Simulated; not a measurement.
**NiO: the spin model worked by hand**

The couplings of NiO come from one DFT run. What ordering temperature do they give in mean field, and can the program's values be reproduced by hand?

Main program and level: unnamed code; PBE with U = 6 eV on Ni d; plane-wave spin-polarised DFT, collinear, default PAW files, exchange couplings from one run's states.

Experimental background.

“On the Elastic Anisotropy of the Entropy-Stabilized Oxide (Mg, Co, Ni, Cu, Zn)O” (2020, arxiv:2004.06613) quotes from earlier work for NiO, rock salt (literature value): ordering temperature (Neel temperature) 525 K [literature value quoted in the paper's theory part].

In doubt: couplings from runs with rigid moments are approximate, which bears on exchange couplings and what follows from them.

## 1. The starting structure

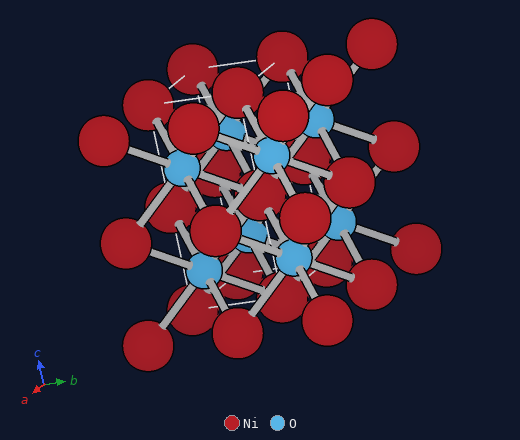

The cell as given, slightly off an axis (nickel red, oxygen blue). 2×2×1 cells are drawn. Bonds to atoms that aren't drawn are left out. Some periodic images of atoms are drawn too.

## 2. What the run gave

File input.yaml:

```yaml
crystal:
  lattice:
    - [0.0, 2.0859016414, 2.0859016414]
    - [2.0859016414, 0.0, 2.0859016414]
    - [4.1718032828, 4.1718032828, 0.0]
  atoms:
    - { symbol: Ni, position: [0.0, 0.0, 0.0], spin: 1.7 }
    - { symbol: Ni, position: [0.0, 0.0, 0.5], spin: -1.7 }
    - { symbol: O, position: [0.5, 0.5, 0.25] }
    - { symbol: O, position: [0.5, 0.5, 0.75] }
magnetization:
  spin_polarized: true
kpoints:
  mp_grid: { grid: [12, 12, 6] }
  band_path:
    path:
      - [0.0, 0.0, 0.0]
      - [0.0, 0.0, -0.5]
      - [0.3125, 0.625, 0.125]
      - [0.3125, 0.6875, 0.5]
      - [0.5, 0.5, 0.5]
      - [0.0, 0.0, 0.0]
      - [0.34375, 0.6875, 0.6875]
    npoints: 11
hamiltonian:
  xc: pbe
  hubbard: { sites: [{ species: Ni, l: d, u_eff: 6.0 }] }
scf:
  occupations: { method: fermi_dirac, width: 0.1 }
  lower_state_search: "off"
output:
  write_bands: true
  eigenstates:
    nscf_kmesh: { grid: [14, 14, 7] }
    top_band: c48
    exchange_couplings: { magnetic: [{ species: Ni }] }
checkpoint:
  read: ground.run
```

Started as:

```
dft run input.yaml --threads 2 --pin off --max-ram 5120MiB --backend cpu --events-out ev --progress --plain --runs-dir out
```

Numbers of over 12 decimals in the logs are rounded to 6 here.

What it wrote:

```text
[...]
k-point 1 ↑: bands = [... 20 lower, 11.8226, 11.8226, 12.6337, 12.6337, 16.8123, 17.2808, 17.2808, 20.1680, ... 3 higher]
  k-point 2 ↑: bands = [... 20 lower, 11.5879, 11.5879, 12.9843, 12.9843, 17.1740, 17.1740, 17.9348, 19.8722, ... 3 higher]
  k-point 97 ↓: bands = [... 20 lower, 10.9677, 11.1598, 11.8877, 12.1933, 17.1428, 17.3001, 23.3763, 23.5802, ... 3 higher]
Occupation matrices written to <dir>
[key lines of the parts left out:]
SCF converged after 2 iterations
Magnetization: 0.0000 μB (24.0000 up, 24.0000 down)
Free energy (F): -12809.606814 eV
Fermi energy:    14.779132 eV
```

Run time: 12 min. Hardware: 2 threads of Intel Xeon 6975P-C (Granite Rapids), shared host; peak memory 1.8 GiB.

This run about the antiferromagnetic state, at constrained moments, gave the couplings below. The convention is E = −Σ J_ij e_i·e_j over ordered pairs of unit vectors, so every pair counts twice and J > 0 favours parallel moments. The Ni atoms that carry the moments see the same couplings, so one of them stands for all; s is +1 for neighbours whose moment is parallel in this state and −1 for opposed ones.

| distance (Å) | neighbours z | s | J (meV) |
| --- | --- | --- | --- |
| 2.95 | 6 | +1 | 0.639 |
| 2.95 | 6 | -1 | 0.426 |
| 4.17 | 6 | -1 | -8.42 |
| 5.11 | 12 | +1 | 0.0104 |
| 5.11 | 12 | -1 | 0.0129 |
| 5.90 | 12 | +1 | -0.222 |

Shells beyond 5.90 Å are left out: from this cut on the running sum stays, over the next shells, within 2.5 % of the sum out to 8.8 Å, so closeness to the program's value is partly built in; the exercise shows the formula.

## 3. The molecular field

In mean field each spin sees h = 2 J₀ m along its own direction, with J₀ = Σ z s J (the 2 comes from counting each pair twice). For classical unit spins m = coth x − 1/x with x = h/k_BT, which is x/3 for small x, so order sets in at k_BT = 2 J₀/3.

| distance (Å) | z × s × J | term (meV) | running J₀ (meV) | 2 J₀/3k_B (K) |
| --- | --- | --- | --- | --- |
| 2.95 | 6 × (+1) × (0.639) | 3.83 | 3.83 | 29.7 |
| 2.95 | 6 × (-1) × (0.426) | -2.56 | 1.28 | 9.89 |
| 4.17 | 6 × (-1) × (-8.42) | 50.5 | 51.8 | 401 |
| 5.11 | 12 × (+1) × (0.0104) | 0.125 | 51.9 | 402 |
| 5.11 | 12 × (-1) × (0.0129) | -0.155 | 51.8 | 401 |
| 5.90 | 12 × (+1) × (-0.222) | -2.66 | 49.1 | 380 |

With k_B = 0.08617 meV/K: T = 2 × 49.10 / (3 × 0.08617) = 380 K. The program, summing all shells, gives 387 K.

## 4. A check against total energies

The energy of a collinear order is −Σ z s J a spin, with the signs s of that order. Summed by program over every pair out to 8.8 Å, against the free energies of self-consistent runs at a smearing of 0.1 eV (meV a magnetic atom, above «antiferro q=(0,0,1/2) +−»; q in fractions of the reciprocal vectors of the smallest cell):

| typed order | from the couplings | self-consistent | largest moment (μB) |
| --- | --- | --- | --- |
| ferro + | 96.2 | 105 | 1.72 |
| antiferro q=(0,1/2,1/2) +− | 104 | 115 | 1.72 |

## 5. Outcome

```
J₀ from the table                     : 49.1 meV
mean-field temperature by hand        : 380 K
mean-field temperature of the program : 387 K
```

In words: The table gives J₀ = 49.1 meV and a mean-field temperature of 380 K, 1.8 % from the program's value. Summed by distance, the neighbours at 4.17 Å support the order most, with 50.5 meV. The negative terms, 3 of 6, work against the order and lower J₀ by 5.37 meV together. The couplings miss the energies of the other orders by up to 9 %; leaving out the last 1 Å of pairs moves the sums by up to 0.132 meV. Fluctuations lower the estimate: 277 K by Tyablikov, against 387 K in mean field. Possible causes of the miss against experiment: the U used is a customary value; classical spins order lower than quantum ones.

What this leaves open: The temperatures are classical; the common factor (S+1)/S = 2 would raise each of them, so which level comes nearest to experiment can rest on a cancellation. Couplings at another state differ pair by pair by 26 % of their summed size (both at rigid moments); this tests the other formula, not the couplings tabled. In sibling runs with other settings (the kind of rotation and doping; 7 of 7 at rigid moments) the mean-field temperature, where this order stays the lowest by its couplings, runs from 328 to 400 K; it is not, or not firmly, in 5 (-0.2 electrons a cell, -0.5 electrons a cell, +0.5 electrons a cell and -1 electrons a cell, among others). This exercise is set only for crystals whose listed pairs give the program's mean-field value within 4 %, so that agreement is no test of the method. Temperatures are for classical spins of fixed length. The cell is a database entry; whether it is the phase that this substance takes at low temperature was not checked, so the results belong to this structure alone. Left out of this account: 4 Monte Carlo runs that failed a check (kept pairs that miss the full mean field or do not join the spins in all directions, a cold end out of equilibrium, or a doubtful anisotropy). The program's own search for lower states was off in the run that this rests on.

Calculation against experiment:

| quantity | measured | mean field, by hand | Tyablikov |
| --- | --- | --- | --- |
| ordering temperature (K) | 525 | 380 (-27.6 %) | 277 (-47.2 %) |

Measured values from arxiv:2004.06613 (2020).

Verdict: For the ordering temperature, of the levels listed nearest comes mean field, by hand (-27.6 %) and farthest Tyablikov (-47.2 %). No cell relaxation is part of this session.

[Logs and program files are shortened in this print: banners, set-up blocks, solver, clock and traceback lines can be left out without a mark of their own.]

[Logs are printed without paths, hosts, clocks, repeated set-up lines and the standing remarks that a program may print on its own settings, such as how far it seeks lower states.]

[Hosts, paths, dates, database ids (printed as entryN), source tags and the programs' standing remarks are cut or masked in the printed files.]

[Where a cell is said to come from a database of computed structures, the database is the Materials Project.]
